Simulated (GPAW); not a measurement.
Consider IrO2 (Pa-3).

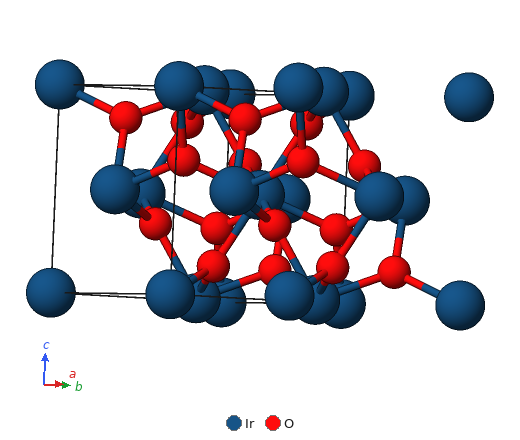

The structure (iridium blue, oxygen red). Bonds to atoms that aren't drawn are left out. 2×1×1 cells are drawn. Some periodic images of atoms are drawn too.

```xyz
12
Lattice="4.9034 0.0000 0.0000 0.0000 4.9034 0.0000 0.0000 0.0000 4.9034" Properties=species:S:1:pos:R:3 pbc="T T T"
Ir    0.0000    0.0000    0.0000
Ir    0.0000    2.4517    2.4517
Ir    2.4517    0.0000    2.4517
Ir    2.4517    2.4517    0.0000
O     1.7155    1.7155    1.7155
O     3.1879    4.1672    0.7362
O     0.7362    3.1879    4.1672
O     4.1672    0.7362    3.1879
O     3.1879    3.1879    3.1879
O     1.7155    0.7362    4.1672
O     4.1672    1.7155    0.7362
O     0.7362    4.1672    1.7155
```

Absorber: atom 5, with 3 Ir at 2.01 Å (trigonal planar, site symmetry 3). Method: GPAW, LDA, excited-electron core hole (neutral cell), 12-atom cell with 4.9 Å between holes, 7×7×7 k points, dipole transitions, Gaussian full width 0.9 eV up to 4 eV, rising linearly to 3.5 eV at 25 eV, without spin-orbit coupling.

**Question.** Where do the maxima of the O K edge fall?

Main maxima up to 24 eV above the zero (height): 1.5 eV (2.14), 3.1 eV (2.98), 9.0 eV (1.78), 13.4 eV (1.13) and 23.4 eV (0.69). A K edge sees empty p states; the first features are O p mixed into the empty d states of the Ir neighbours, and the broad ones above probably into the cations' higher empty bands. The total-energy difference is 534.41 eV. One term is added: -8.83 eV, since the hole is spin-paired here and a spin-polarised one costs that much less in the free atom (computed apart). The photon energy is then 525.58 eV. The functional leaves an error in such absolute values: in the free atom LDA prices this hole 4.1 eV below PBE (computed apart), and PBE is itself good to a few eV.

The O K spectrum (energy from the lowest empty level; intensity scaled to a mean of 1 over the first 20 eV):

```tsv
E (eV)	intensity
-2.0	0.00
-0.5	0.02
1.0	1.33
2.5	1.93
4.0	0.75
5.5	0.11
7.0	0.56
8.5	1.66
10.0	1.58
11.5	0.97
13.0	1.11
14.5	0.98
16.0	0.67
17.5	0.68
19.0	0.46
20.5	0.43
22.0	0.59
23.5	0.69
25.0	0.61
26.5	0.59
28.0	0.69
29.5	0.79
31.0	0.82
```

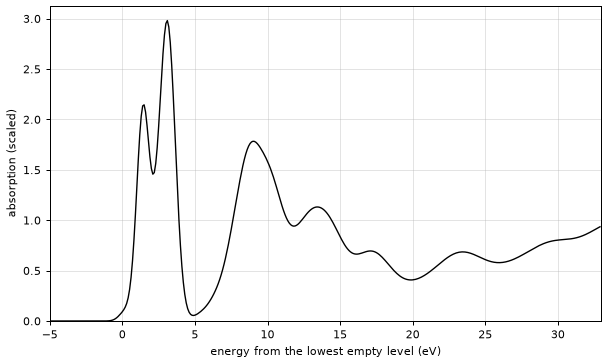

The O K edge.

The unit cell's mesh shows no gap over 0.35 eV. That is right for a metallic compound; for a small-gap or correlated insulator it would be the fault of the functional or of the assumed magnetic order, and the hole would be screened too well. The holes are only 4.9 Å apart, so the shape is probably not converged with cell size; no larger cell was run here. Lifetime broadening is put in by hand, and intensities beyond about 20 eV depend on it and on the partial waves; weight that the partial waves miss at high energy is lost. The structure is a computed Materials Project entry and may be a hypothetical form.

Measured cost of the runs behind these results (GPAW, LDA, IrO2, 12 atoms, k-mesh 5×5×5, cutoff 500 eV), all on 4 MPI ranks of Intel Xeon 6975P-C (Granite Rapids), shared host:

| run | spectrum's k-mesh | empty bands | core hole | wall time |
| --- | --- | --- | --- | --- |
| SCF | – | – | – | 21 s |
| core-level spectrum | 7×7×7 | 93 | XCH | 90 s |

[Banner, clock and machine lines of the logs are left out without a mark of their own.]

[Logs are printed without paths, hosts, clocks, repeated set-up lines and the standing remarks that a program may print on its own settings, such as how far it seeks lower states.]

[Hosts, paths, dates, database ids (printed as entryN), source tags and the programs' standing remarks are cut or masked in the printed files.]

[Lists of maxima count a maximum above −3 eV only where it reaches 4 % of the highest in the window and stands out from its surroundings by 2 % of it (1.5 % where it reaches 55 %); shoulders and weaker maxima are passed over, and of the rest the first, up to two pre-edge ones and the few strongest are named.]
